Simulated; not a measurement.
**Single-point calculation of ZrOs**

- system: ZrOs (Pm-3m, 2 atoms in the cell)
- method: DFT, LDA, PAW with the program's default frozen-core files, fully relativistic files with spin-orbit coupling; levels and slopes on a fine mesh

The structure derives from an entry of the Crystallography Open Database. It belongs to a series of runs on one base structure; here: spin-orbit coupling on, PAW files. Figures and captions count atoms from 1; the log counts them from 0 in places.

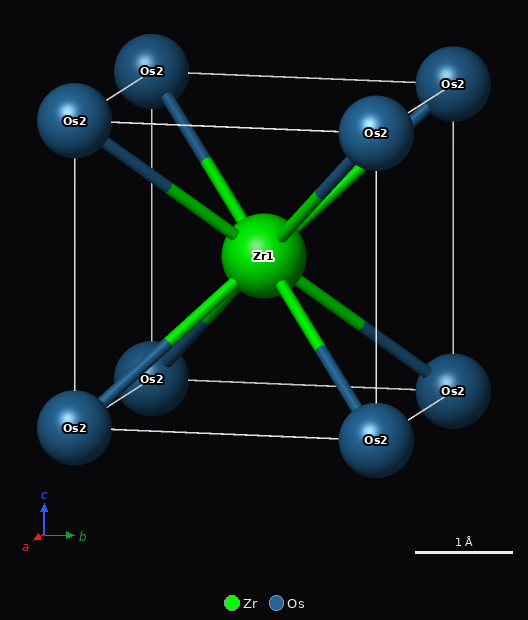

Figure 1. The structure (ball-and-stick view of the cell of the calculation, seen slightly off an axis; atoms are numbered from 1 in the order of the input). An atom can appear more than once, as a periodic image. Near neighbours in the periodic cell (some may lie outside the picture): Zr has 8 Os at 2.79 Å; Os has 8 Zr at 2.79 Å.

**Results in brief**

| quantity | value |
| --- | --- |
| outcome | converged |
| space group (tolerance 0.01 Å) | Pm-3m (221) |
| electrons treated | 28 |
| free energy | −15225.9858 eV |
| Fermi energy | 20.368 eV |
| net moment of the cell | 0.00 μB |
| integrated absolute moment | 0.00 μB |
| pressure | 0.28 GPa |
| largest force (length of the vector) | under 0.001 eV/Å |
| hardware | 1 thread of Intel Xeon (Sapphire Rapids), 64 GiB of memory available, shared host |
| wall time | 23 s |
| peak memory | 0.54 GiB |

**The input**
```yaml
crystal:
  lattice:
    - [3.22526613856, 0.0, 0.0]
    - [0.0, 3.22526613856, 0.0]
    - [0.0, 0.0, 3.22526613856]
  atoms:
    - { symbol: Zr, position: [0.5, 0.5, 0.5] }
    - { symbol: Os, position: [0.0, 0.0, 0.0] }
kpoints:
  mp_grid: { grid: [10, 10, 10] }
scf:
  occupations: { method: fermi_dirac, width: 0.08 }
hamiltonian:
  xc: lda
  pseudopotentials: { kind: paw_fr }
magnetization:
  noncollinear: true
  spin_orbit: true
output:
  forces: true
  stress: true
  eigenvalues: true
  eigenstates:
    nscf_kmesh: { grid: [14, 14, 14] }
    de_dk: true
    e_range: [-14, 14]
checkpoint:
  write: ck
  write_wavefunctions: false
```

Command:
```bash
dft run input.yaml --threads 1 --pin off --max-ram 3072MiB --backend cpu --events-out ev --progress --plain --runs-dir out
```

**Log**
```
Engine: dft, x86_64-unknown-linux-gnu
Pseudopotentials: kind: paw_fr
Pseudopotential: Zr, paw_fr, valence charge 12, recommended cutoff 420 eV (normal), Zr.paw#standard-fr
Pseudopotential: Os, paw_fr, valence charge 16, recommended cutoff 420 eV (normal), Os.paw#standard-fr
Functional definition: SPW92
  exchange = slater_x
  correlation = pw_c
non-collinear run that drives no moment, with spin-orbit: no starting moment large enough to seed its density (crystal.atoms[].spin), no starting occupations that ask for one, no magnetisation constraint and no magnetic field, so the semilocal B_xc is pinned to zero
Crystal: 2 atoms, lattice volume = 33.550 Å³
Basis set: ecut = 420 eV, 691 PW (Γ)
Bands: 36, of which v1, the nominal top of the filled ones, is band 28 counted from 1 (27 counted from 0)
Symmetry: 48 space group operations + 48 with time reversal
Magnetic group: BNS 221.93 (UNI 1595), of the structure as read, at distance tolerance 3.2e-5 Å
k-points: 56 of 1000
Projection manifold: j_resolved (fully-relativistic pseudo-atomic orbitals)
Non-local potential: Zr, projectors of the file, l = 0: 3, l = 1: 4, l = 2: 4, l = 3: 4
Non-local potential: Os, projectors of the file, l = 0: 3, l = 1: 4, l = 2: 4, l = 3: 2
PAW form: soft (Blöchl's): semilocal exchange-correlation on the pseudo side does not see the compensation charge
PAW frozen core: Zr, regenerated for the run's functional, and the local potential with it (the file was generated under x = pbe(κ = 0.804, μ = 0.2195149727645171), c = pbe(β = 0.06672455060314922))
PAW frozen core: Os, regenerated for the run's functional, and the local potential with it (the file was generated under x = pbe(κ = 0.804, μ = 0.2195149727645171), c = pbe(β = 0.06672455060314922))
PAW one-centre angular grid: Zr, 590 points (default); XC on 64 Gauss nodes
PAW one-centre angular grid: Os, 590 points (default); XC on 64 Gauss nodes
Initial density: superposition of atomic densities (chi_scale 0.1, normalization cell, long waves kept (reshape's long-wave potential 0.00 eV rms))
Initial wavefunctions: pseudopotential atomic-orbital guess
Functional: x = slater, c = lda
SCF iter   1: F=—  HF=-15227.301807 eV  |F-HF|=—  |Δ(HF+E_count)|=         —  Δρ=1.21e-1  dr2=8.06e0  dr2_m=0.00e0 (ungated)  ethr=3.10e-3  |M|=0.00e0 ∫|m|=0.00e0 μB  |m|>n=0.0e0 m-floor=0.0e0 τ_xc=0.0e0  β_m=0.30  ⟨swp⟩=5.3  Hψ=4243  notcnv=0
preconditioner: auto → none  [metal: Δε(μ)=0.173 eV  Ē_g=5.291 eV  σ=0.080 eV  W_gap=0.44  n_scr=6 (ndim 8)  ℏωp=22.2 eV  f_vac=0.000  D(μ)=0.42/eV (n_scr^D=0)  sad-step TF]
SCF iter   2: F=—  HF=-15226.133797 eV  |F-HF|=—  |Δ(HF+E_count)|=    1.17e0  Δρ=5.06e-2  dr2=9.10e-1  dr2_m=0.00e0 (ungated)  ethr=3.10e-3  |M|=0.00e0 ∫|m|=0.00e0 μB  |m|>n=0.0e0 m-floor=0.0e0 τ_xc=0.0e0  β_m=0.38  ⟨swp⟩=2.1  Hψ=1786  notcnv=0  defer=16
SCF iter   3: F=—  HF=-15225.978662 eV  |F-HF|=—  |Δ(HF+E_count)|=   1.55e-1  Δρ=1.60e-2  dr2=3.30e-2  dr2_m=0.00e0 (ungated)  ethr=3.10e-3  |M|=0.00e0 ∫|m|=0.00e0 μB  |m|>n=0.0e0 m-floor=0.0e0 τ_xc=0.0e0  β_m=0.48  ⟨swp⟩=2.0  Hψ=1432  notcnv=0  defer=16
SCF iter   4: F=—  HF=-15225.984624 eV  |F-HF|=—  |Δ(HF+E_count)|=   5.96e-3  Δρ=3.93e-3  dr2=3.31e-3  dr2_m=0.00e0 (ungated)  ethr=1.18e-4  |M|=0.00e0 ∫|m|=0.00e0 μB  |m|>n=0.0e0 m-floor=0.0e0 τ_xc=0.0e0  β_m=0.56  ⟨swp⟩=2.2  Hψ=1468  notcnv=0  defer=14
SCF iter   5: F=—  HF=-15225.985778 eV  |F-HF|=—  |Δ(HF+E_count)|=   1.15e-3  Δρ=2.85e-4  dr2=3.78e-5  dr2_m=0.00e0 (ungated)  ethr=1.18e-5  |M|=0.00e0 ∫|m|=0.00e0 μB  |m|>n=0.0e0 m-floor=0.0e0 τ_xc=0.0e0  β_m=0.68  ⟨swp⟩=2.4  Hψ=1510  notcnv=0  defer=14
SCF iter   6: F=—  HF=-15225.985782 eV  |F-HF|=—  |Δ(HF+E_count)|=   3.68e-6  Δρ=6.54e-5  dr2=1.16e-6  dr2_m=0.00e0 (ungated)  ethr=1.35e-7  |M|=0.00e0 ∫|m|=0.00e0 μB  |m|>n=0.0e0 m-floor=0.0e0 τ_xc=0.0e0  β_m=0.77  ⟨swp⟩=2.5  Hψ=1673  notcnv=0  defer=14
SCF iter   7: F=—  HF=-15225.985781 eV  |F-HF|=—  |Δ(HF+E_count)|=   5.84e-7  Δρ=8.38e-6  dr2=3.23e-8  dr2_m=0.00e0 (ungated)  ethr=4.13e-9  |M|=0.00e0 ∫|m|=0.00e0 μB  |m|>n=0.0e0 m-floor=0.0e0 τ_xc=0.0e0  β_m=0.81  ⟨swp⟩=2.0  Hψ=1271  notcnv=0  defer=14
SCF iter   8: F=—  HF=-15225.985781 eV  |F-HF|=—  |Δ(HF+E_count)|=   6.61e-9  Δρ=1.53e-6  dr2=1.20e-9  dr2_m=0.00e0 (ungated)  ethr=1.15e-10  |M|=0.00e0 ∫|m|=0.00e0 μB  |m|>n=0.0e0 m-floor=0.0e0 τ_xc=0.0e0  β_m=0.80  ⟨swp⟩=2.1  Hψ=1354  notcnv=0  defer=14
SCF iter   9: F=—  HF=-15225.985781 eV  |F-HF|=—  |Δ(HF+E_count)|=  2.98e-10  Δρ=2.90e-7  dr2=2.70e-11  dr2_m=0.00e0 (ungated)  ethr=4.29e-12  |M|=0.00e0 ∫|m|=0.00e0 μB  |m|>n=0.0e0 m-floor=0.0e0 τ_xc=0.0e0  β_m=0.90  ⟨swp⟩=2.4  Hψ=1464  notcnv=0  defer=14
SCF iter  10: F=-15225.985781 eV  HF=-15225.985781 eV  |F-HF|=7.28e-12  |Δ(HF+E_count)|=    0.00e0  Δρ=6.20e-9  dr2=3.23e-15  dr2_m=0.00e0 (ungated)  ethr=1.00e-12  |M|=0.00e0 ∫|m|=0.00e0 μB  |m|>n=0.0e0 m-floor=0.0e0 τ_xc=0.0e0  ⟨swp⟩=5.5  Hψ=3791  notcnv=0
SCF 1 converged in 10 iterations: F = -15225.985781 eV  dr2 = 3.23e-15
  greatest PAW one-centre occupation: 1.000 electrons in one spin orbital (limit 2), on the Os atom at site 1 (counted from 0), in its partial waves of l = 0
```

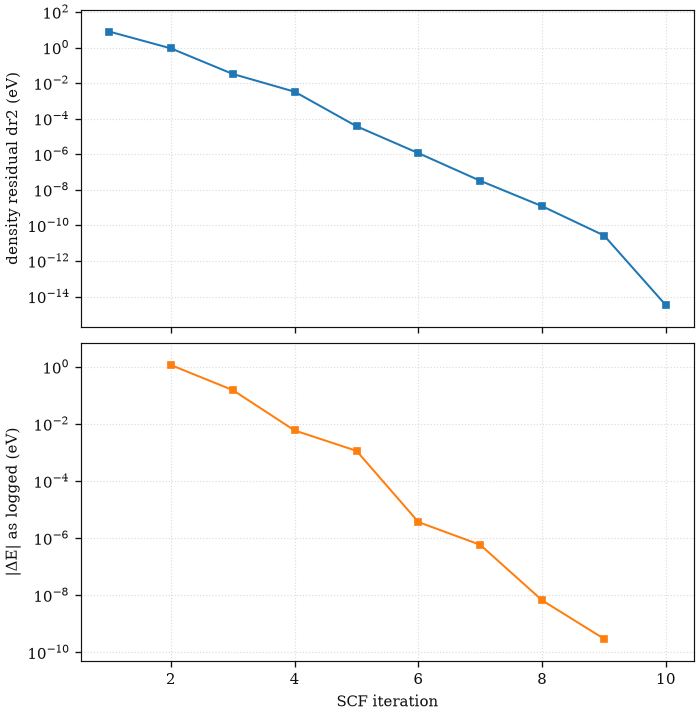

Figure 2. Convergence of the self-consistent field: density residual dr2 and size of the energy change against the SCF iteration. The residual falls at every step.

```
NSCF: frozen V_eff on 120 k-points
SCF converged after 10 iterations
Magnetization: |M| = 0.0000 μB,  M = (+0.0000, +0.0000, +0.0000) μB
Absolute magnetization: 0.0000 μB (∫|m|)
  site 0: m = (+0.0000, +0.0000, +0.0000) μB, |m| = 0.0000 μB  (R = 1.15 Å)
  site 1: m = (+0.0000, +0.0000, +0.0000) μB, |m| = 0.0000 μB  (R = 1.15 Å)
Free energy (F): -15225.985781 eV
Harris-Foulkes:  -15225.985781 eV  (|F-HF|=7.28e-12)
Internal energy: -15225.980568 eV  (E = F + TS)
E sigma→0 (E₀):  -15225.983174 eV
Entropy (-TS):   -0.005213 eV (-2.607 meV/atom)
Fermi energy:    20.367677 eV
--- Per-component energies (eV) ---
  E_band       = -173.060371
  E_kinetic    = 901.816558
  E_local      = -1499.586376  (includes V_loc(G=0)·N_el)
  E_nonlocal   = 80.180362
  E_hartree    = 559.053686
  E_xc         = -427.729216
  E_vxc        = -477.457162  (∫ρ·V_xc dr)
  E_paw        = -11619.529975  (= ΣΔE_a)
  E_vpaw       = -296.121081  (= ΣTr[D̂ρ^β])
  E_aug_tail   = -0.000045  (compensation charges beyond the density's cutoff)
  E_ewald      = -3220.929096
  E_core_change = 0.743534  (= ΣΔE_core)
  E_smearing   = -0.005213  (= −TS)
  E_closure    = -0.000000  (closes the sum)
  Σ components = -15225.985781   (vs F -15225.985781, Δ=0.00e0)
--- Forces (eV/Å), atoms counted from 1 ---
  atom   1  Zr     0.00000000    -0.00000000    -0.00000000
  atom   2  Os    -0.00000000     0.00000000     0.00000000
  max |Σ_I F_I| component: 2.59e-29 eV/Å
--- Stress (GPa, compression-positive) ---
        0.283355       0.000000       0.000000
        0.000000       0.283355       0.000000
        0.000000       0.000000       0.283355
  P = ⅓ Tr σ = 0.2834 GPa (2.834 kbar)
--- Band table (eV; the first three rows and the last of 56) ---
  k-point 0: bands = ["-65.4207", "-65.4207", "-33.9155", "-33.9155", "-28.1071", "-28.1071", "-21.6119", "-21.6119", "-21.6119", "-21.6119", "-7.2602", "-7.2602", "-5.4426", "-5.4426", "-5.4426", "-5.4426", "12.2730", "12.2730", "14.8972", "14.8972", "14.8972", "14.8972", "18.5326", "18.5326", "18.5326", "18.5326", "19.0730", "19.0730", "22.6020", "22.6020", "22.6020", "22.6020", "25.7245", "25.7245", "25.7245", "25.7245"]
  k-point 1: bands = ["-65.4204", "-65.4204", "-33.9168", "-33.9168", "-28.1031", "-28.1031", "-21.6171", "-21.6171", "-21.6103", "-21.6103", "-7.2764", "-7.2764", "-5.4859", "-5.4859", "-5.4421", "-5.4421", "12.5024", "12.5024", "15.0010", "15.0010", "15.0818", "15.0818", "18.5076", "18.5076", "18.5666", "18.5666", "19.0860", "19.0860", "22.3010", "22.3010", "22.6998", "22.6998", "24.7062", "24.7062", "25.0793", "25.0793"]
  k-point 2: bands = ["-65.4197", "-65.4197", "-33.9205", "-33.9205", "-28.0927", "-28.0927", "-21.6309", "-21.6309", "-21.6064", "-21.6064", "-7.3220", "-7.3220", "-5.5926", "-5.5926", "-5.4407", "-5.4407", "13.1526", "13.1526", "15.3039", "15.3039", "15.5756", "15.5756", "18.4562", "18.4562", "18.6310", "18.6310", "19.1761", "19.1761", "21.5258", "21.5258", "22.8462", "22.8462", "23.3850", "23.3850", "23.7588", "23.7588"]
  k-point 55: bands = ["-65.4123", "-65.4123", "-33.9513", "-33.9513", "-27.9648", "-27.9648", "-21.7097", "-21.7097", "-21.7097", "-21.7097", "-7.6562", "-7.6562", "-5.9420", "-5.9420", "-5.9420", "-5.9420", "17.2975", "17.2975", "17.2975", "17.2975", "17.5344", "17.5344", "17.6124", "17.6124", "18.4334", "18.4334", "18.4334", "18.4334", "21.0485", "21.0485", "21.0485", "21.0485", "24.4365", "24.4365", "25.8502", "25.8502"]
--- Fermi surface from the table of eigenstates, both spin states counted (twice the sheets' area in a run without spin) ---
  How far the three rows differ hints at the mesh's error and does not bound it.
  reading                E - E_F (eV)   area (Å⁻²)  resistivity times mean free path along x, y, z (Ω·m²), under one mean free path over the surface
  by tetrahedra               -0.0376       16.853  1.8140e-15  1.8140e-15  1.8140e-15
  by the states' slopes       -0.0080       17.135  1.7842e-15  1.7842e-15  1.7842e-15
  on every second point       -0.0806       10.782  2.8353e-15  2.8353e-15  2.8353e-15
```
